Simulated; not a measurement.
# F_i (void) in SnO2 (P4_2/mnm), charge 0, part 2 of 2

Wanted: the geometry of F_i (void) at charge 0 in SnO2 (P4_2/mnm), and the states that it brings. We take a cell of 72 host atoms with 1 F put in.

Plane-wave PAW DFT, r2SCAN; relaxation and single points of a defect supercell.

So far: The starting structure; Geometry, r2SCAN.

## (3) Levels and charges at this geometry

Level of this step: plane-wave PAW DFT, r2SCAN; single point of a neutral defect supercell on the structure relaxed with r2SCAN; PAW set soft_1.

The relaxed structure is kept and the sampling changed to a 2×2×2 shifted mesh. This run also reports how far each state near the gap is spread, and the spin density at the nuclei.

The sampling is now a 2×2×2 shifted mesh.

Input file q0_M1.point/input.yaml:

```yaml
crystal:
  checkpoint: "../q0_M1.relax.run"
  host: checkpoint
basis:
  ecutwfc: 500
  xc_grid: 2
hamiltonian:
  xc: r2scan
  pseudopotentials: { kind: paw, paw: { folder: soft_1 } }
kpoints:
  mp_grid: { grid: [2, 2, 2], shift: [0.5, 0.5, 0.5] }
magnetization:
  spin_polarized: true
  initial_magnetization: 1
  spin_locking: { lock_magnetization: hard }
scf:
  occupations: { method: fermi_dirac, width: 0.01 }
  max_iter: 60
output:
  forces: true
  eigenvalues: true
  charged_corrections:
    epsilon: [4.6, 4.6, 4.91]
    static_epsilon: [13.48, 13.48, 10.42]
    defect_position: [0.0, 0.25, 0.75]
  eigenstates: { localisation: true }
  populations: true
  efg: {}
  band_densities: [{ bands: [v1, v1] }, { bands: [c1, c1] }]
  write_density: true
  write_potential: true
  volumetric_format: npy
checkpoint:
  read: "../q0_M1.relax.run"
  write: "../q0_M1.point.run"
  compress: false
  write_wavefunctions: false
  write_every: 100000
```

Run with:

```sh
$ dft run input.yaml --threads 4 --pin off --max-ram 15073MiB --backend cpu --events-out ev --progress --plain --runs-dir out
```

Numbers of over 12 decimals in the logs are rounded to 6 here.

The log of the run:

```text
[...]
crystal.checkpoint: the structure is that of <dir>, a `relax` run, at its step 10: its result, under r2scan at a charge of 0 e; 73 atoms read, 0 with a starting moment; crystal.structure_sha256 for this input is
Sn: output.efg is read without spin–orbit coupling, which moves field gradients at and beside such atoms by some per cent and up to a factor of two; PAW files take it under magnetization.noncollinear and magnetization.spin_orbit
[...]
Crystal: 73 atoms, lattice volume = 869.415 Å³
Basis set: ecut = 500 eV, 22119 PW (Γ), exchange–correlation on 144×144×144 points (8 copies of the dense FFT grid, shifted against one another)
Bands: 389, of which v1, the nominal top of the filled ones, is band 316 counted from 1 (315 counted from 0)
Symmetry: 1 space group operations
[...]
k-points: 4 of 8 (time reversal used)
[...]
Stability of the state it starts from, as read at its close in the collinear treatment: not read, because the mixer in use, unlike msr1, does not test its closes by its own steps (another_mixer); its run was given moments
Starting moments: Σ|m| = 1 μB on 73 of 73 sites; this step starts from the density that it was given
[...]
SCF iter   6: F=-173036.339813 eV  HF=-173036.339813 eV  |F-HF|=4.15e-8  |Δ(HF+E_count)|=   2.63e-8  Δρ=2.02e-6 (↑1.99e-6 ↓2.02e-6)  dr2=8.25e-8  dr2_τ=1.86e-9  dr2_m=1.38e-9  M=1.000 μB ∫|m|=1.216 μB  ethr=1.58e-11  ⟨swp⟩=11.4  Hψ=19485  notcnv=0
SCF 1 converged in 6 iterations: F = -173036.339813 eV  dr2 = 8.25e-8
[...]
this state was not tested for a lower state beside it, because the mixer in use, unlike msr1, does not test its closes by its own steps (another_mixer; see scf.mixing.algorithm and scf.lower_state_search)
SCF converged after 6 iterations
Magnetization: 1.0000 μB (316.0000 up, 315.0000 down)
Absolute magnetization: 1.2187 μB (∫|ρ↑−ρ↓|, with the PAW one-centre terms)
[...]
Per-site moments (μB) at R_I (Å): [(-9.205727876339413e-6, 0.848848), (-5.5222095658763694e-5, 0.845717), (-5.1411526094002536e-5, 0.848939), [... 70 left out ...]
Free energy (F): -173036.339813 eV
[...]
Internal energy: -173036.339813 eV  (E = F + TS)
E sigma→0 (E₀):  -173036.339813 eV
Fermi energy:    9.575866 (↑ 10.369969, ↓ 9.575359) eV
[...]
--- Forces (eV/Å), atoms counted from 1 ---
  atom   1  Sn     0.00242248     0.00014153     0.00515521
  atom   2  Sn     0.00355362    -0.00286147     0.01097318
  [... 10 atoms left out ...]
  atom  13  Sn     0.00830697    -0.00046751     0.00426258
  atom  14  Sn     0.00026331    -0.01471924    -0.00302589
  atom  15  O      0.00048657    -0.00207652    -0.00758130
  [... 1 atom left out ...]
  atom  17  O     -0.01104292     0.01640927    -0.00024840
  [... 14 atoms left out ...]
  atom  32  Sn    -0.00107583     0.01327445    -0.00823382
  [... 9 atoms left out ...]
  atom  42  O     -0.00279123    -0.00438720    -0.00019131
  [... 6 atoms left out ...]
  atom  49  Sn    -0.00259696    -0.00223927     0.00675507
  [... 2 atoms left out ...]
  atom  52  O     -0.00086461     0.00304810    -0.00323142
  [... 1 atom left out ...]
  atom  54  O      0.00868929    -0.01186329     0.00519676
  [... 18 atoms left out ...]
  atom  73  F      0.00184894    -0.00079697     0.00402584
  max |Σ_I F_I| component: 4.19e-4 eV/Å
--- PAW observables at the nuclei: V_zz in 10²¹ V/m², potentials from the cell's mean, atoms counted from 1 ---
  [... 24 lines on atoms farther from the defect left out ...]
  atom  13  Sn V_zz =    +7.057018   η = 0.5517   by run symmetry: allowed
            electrostatic potential = -8175.008909 V   contact ρ = 1310747.634435 e/Å³   contact ρ_s (e/Å³): all electrons -0.335052, valence -0.321938
  atom  14  Sn V_zz =    -6.723333   η = 0.8674   by run symmetry: allowed
[...]
atom  15  O  V_zz =   -10.991130   η = 0.2114   by run symmetry: allowed
[...]
atom  17  O  V_zz =    -1.283320   η = 0.9900   by run symmetry: allowed
[...]
atom  32  Sn V_zz =    -6.726471   η = 0.8685   by run symmetry: allowed
[...]
atom  42  O  V_zz =   -10.610216   η = 0.0811   by run symmetry: allowed
[...]
atom  49  Sn V_zz =    +7.050669   η = 0.5503   by run symmetry: allowed
[...]
atom  52  O  V_zz =   -10.991203   η = 0.2110   by run symmetry: allowed
[...]
atom  54  O  V_zz =    -1.328005   η = 0.9554   by run symmetry: allowed
[...]
atom  73  F  V_zz =   +17.732030   η = 0.4832   by run symmetry: allowed
[...]
--- Band table (eV; the first three rows and the last of 8) ---
[...]
[... further k-points left out ...]
--- Löwdin populations: 73 sites ---
  site symbol       q [e]    m [muB]
     0     Sn     12.1427    -0.0002
     1     Sn     12.1429    -0.0001
  [... 10 atoms left out ...]
    12     Sn     12.1461    -0.0078
    13     Sn     12.1383    -0.0093
    14      O      6.8531    -0.0036
  [... 1 atom left out ...]
    16      O      6.7040     0.3438
  [... 14 atoms left out ...]
    31     Sn     12.1384    -0.0093
  [... 9 atoms left out ...]
    41      O      6.8604    -0.0009
  [... 6 atoms left out ...]
    48     Sn     12.1460    -0.0078
  [... 2 atoms left out ...]
    51      O      6.8531    -0.0036
  [... 1 atom left out ...]
    53      O      6.7046     0.3425
  [... 18 atoms left out ...]
    72      F      7.3981     0.3655
  spilling = 0.004978 (of n_electrons = 631.000000)
--- Band densities, each state counted as filled ---
  window                                       electrons  max residual (eV)  cut levels
  bands: [v1, v1]                    1.000000 + 1.000000             2.3e-4           0
  bands: [c1, c1]                    1.000000 + 1.000000             7.5e-5           0
```

Run time: 5.4 min. Hardware: 4 threads of Intel Xeon Platinum 8259CL at 2.50GHz (Skylake/Cascade Lake), shared host; peak memory 8.2 GiB.

Under r2SCAN at a 2×2×2 shifted mesh the largest force component on this structure is 0.02 eV/Å.

States next to the filling edge at the first k-point, on the run's own zero (eigenstates.tsv). The participation number counts the atoms that a state is spread over, of 73; bands count from 0.

```
spin  band  energy (eV)  occupation  participation  largest share on  share
down   309        8.467        1.00           29.6               O28   0.07
down   310        8.489        1.00           28.7               O15   0.09
down   311        8.529        1.00           39.8                O4   0.05
down   312        8.591        1.00           26.5               O54   0.09
down   313        8.648        1.00           26.1               O46   0.08
down   314        8.889        1.00           48.0               O46   0.03
down   315       10.277        0.00            3.5               F73   0.34
down   316       11.892        0.00           69.8              Sn13   0.02
down   317       13.422        0.00           69.2              Sn14   0.02
down   318       13.447        0.00           69.3              Sn32   0.02
down   319       13.628        0.00           69.8               Sn7   0.02
  up   310        8.472        1.00           18.8               O15   0.14
  up   311        8.478        1.00           39.4               O66   0.06
  up   312        8.521        1.00           40.2                O4   0.05
  up   313        8.606        1.00           30.9                O9   0.08
  up   314        8.640        1.00            8.5               O54   0.20
  up   315        8.867        1.00           46.4               O46   0.03
  up   316       11.875        0.00           69.7              Sn13   0.02
  up   317       13.395        0.00           68.5              Sn14   0.02
  up   318       13.433        0.00           68.9              Sn32   0.02
  up   319       13.611        0.00           69.4               Sn7   0.03
  up   320       14.094        0.00           59.2              Sn13   0.03
```

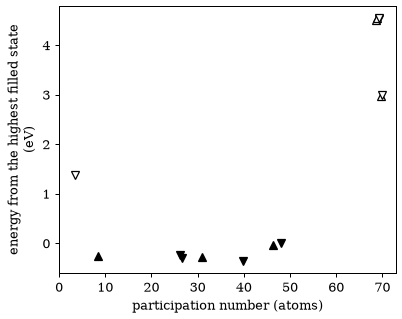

States next to the filling edge at the first k-point: energy against spread. Filled marks are occupied, open marks empty; triangles up and down are the spins.

Under r2SCAN at the first k-point of a 2×2×2 shifted mesh, the highest filled state is spin down, spread over 48 of 73 atoms, and the lowest empty one, 1.39 eV above it, is spin down, spread over 4 of 73 atoms.

Löwdin populations of the atoms near the centre, and their excess over far atoms of the same element, which can also hold differences between inequivalent host sites (the log counts sites from 0):

```
atom  distance from the centre (Å)  electrons  excess
 F73                          0.79      7.398       -
 O52                          2.03      6.853  -0.010
 O15                          2.03      6.853  -0.010
 O54                          2.22      6.705  -0.159
 O17                          2.22      6.704  -0.159
Sn14                          2.49     12.138  -0.003
Sn32                          2.49     12.138  -0.003
Sn49                          2.55     12.146   0.004
```

The largest moments in the atoms' spheres: F73 0.37, O17 0.31, O54 0.31, O16 0.01, O51 0.01, O10 0.01 μB.

Isotropic hyperfine couplings from the contact spin densities (Fermi contact term with core polarisation, no dipolar part), the largest:

```
atom  isotope  distance from the centre (Å)  contact spin density (e/Å³)  A (MHz)
 F73      19F                          0.79                        0.311    194.2
Sn14    119Sn                          2.49                       -0.411    102.1
Sn32    119Sn                          2.49                       -0.410    101.8
Sn13    119Sn                          2.56                       -0.335     83.2
Sn49    119Sn                          2.55                       -0.334     83.1
 Sn7    119Sn                          3.41                       -0.334     83.0
Sn43    119Sn                          3.41                       -0.334     82.9
 O17      17O                          2.22                        0.387    -34.7
 O54      17O                          2.22                        0.386    -34.7
Sn68    119Sn                          5.38                      -0.0350      8.7
```

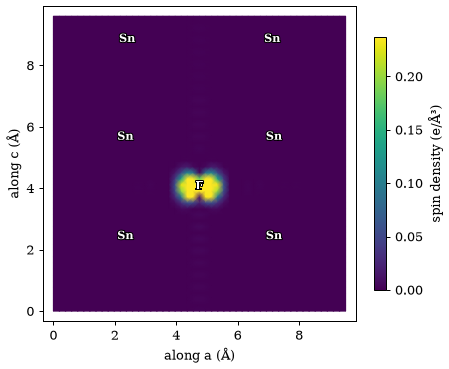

Spin density in the ac plane at fractional y = 0.250, through the centre, with atoms of Sn and F within 0.45 Å of it.

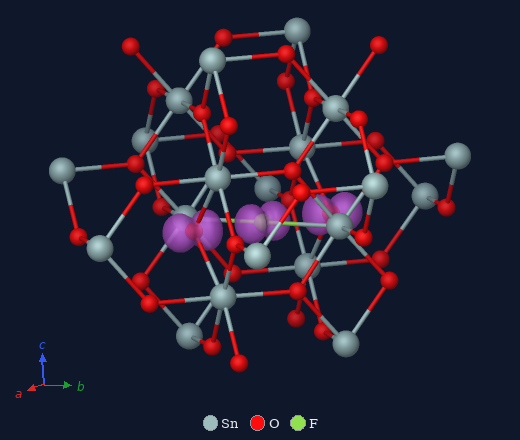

Surface of spin density = 0.073 e/Å³, which holds about 70 % of the integral of its size. Atoms within 5.5 Å of the centre are drawn.

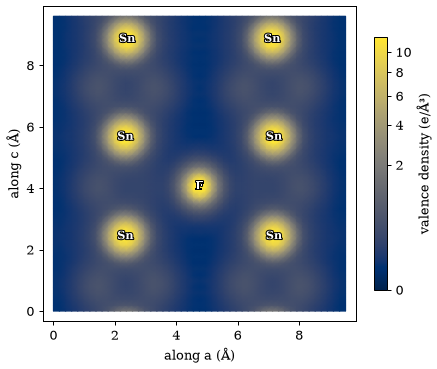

Valence density in the ac plane at fractional y = 0.250, through the centre, with atoms of Sn and F within 0.45 Å of it. It is the smooth field of the valence electrons, not physical close to the nuclei. The colour scale is stretched toward low values.

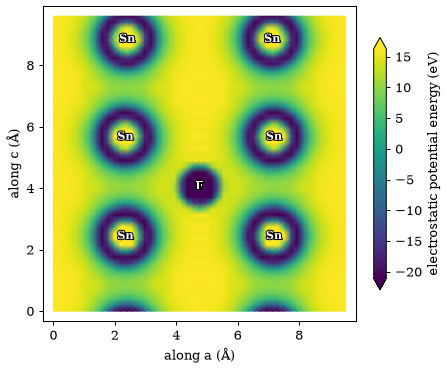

Electrostatic potential energy in the ac plane at fractional y = 0.250, through the centre, with atoms of Sn and F within 0.45 Å of it. With pseudopotentials it is smooth inside the atoms' cores, unlike the true potential.

From the caveats of place-levels on the r2SCAN run of this state at a 2×2×2 shifted mesh, each cut to its opening words:

- charge 0 (1 μB): its displacements don't fall off away from the defect: farther atoms stand 0.017 Å off the host's places
- charge 0 (1 μB): flagged: stability check not made

## (4) What came out

* charge: 0
* total moment: 1.00 μB, locked in the input
* energy gained in the first finished relaxation of this state as set up: 5.08 eV, from the start as set up
* largest displacement from the places given at the start: 0.79 Å
* neighbours of F73: O 2.08, O 2.08, Sn 2.36, Sn 2.36, O 2.47, O 2.47, O 2.47, O 2.47 Å
* highest filled state at the first k-point: spin down, spread over 48 of 73 atoms
* lowest empty state at the first k-point: 1.39 eV above it, spin down, spread over 4 of 73 atoms
* largest moment in an atom's sphere: 0.37 μB on F73
* largest contact hyperfine coupling: 194 MHz (19F, F73)

At charge 0 the cell relaxes by 5.08 eV from its start (a figure that depends in part on that start) in its first finished relaxation; after the last one (r2SCAN) atoms stand up to 0.79 Å from the places given at the start; at the first k-point the highest filled state is spread over 48 of 73 atoms and the lowest empty one lies 1.39 eV above it. place-levels (r2SCAN) holds charge 0 at 1 μB, and puts (0/−1) at 0.74 eV above the valence top, with a gap of 1.80 eV. The energy fell by 5.078 eV from the randomly displaced start; against the sites as typed, F73 ends farthest off, by 0.79 Å, once the mean shift is taken out. F73 ends 0.79 Å from where it was put, so the defect's name tells the start alone. Keep in mind: r2SCAN makes the gap too small and tends to spread out bound carriers; spin–orbit coupling, which can matter with heavy atoms, is left out.

[Logs are printed without paths, hosts, clocks, repeated set-up lines and the standing remarks that a program may print on its own settings, such as how far it seeks lower states.]

[Hosts, paths, dates, database ids (printed as entryN), source tags and the programs' standing remarks are cut or masked in the printed files.]

[A defect's name tells the site on which it was built; relaxed atoms can leave that site.]

[For some hosts the program warned that the k-mesh of the response run may be too coarse for force constants and the static dielectric constant; such warnings are not shown here.]
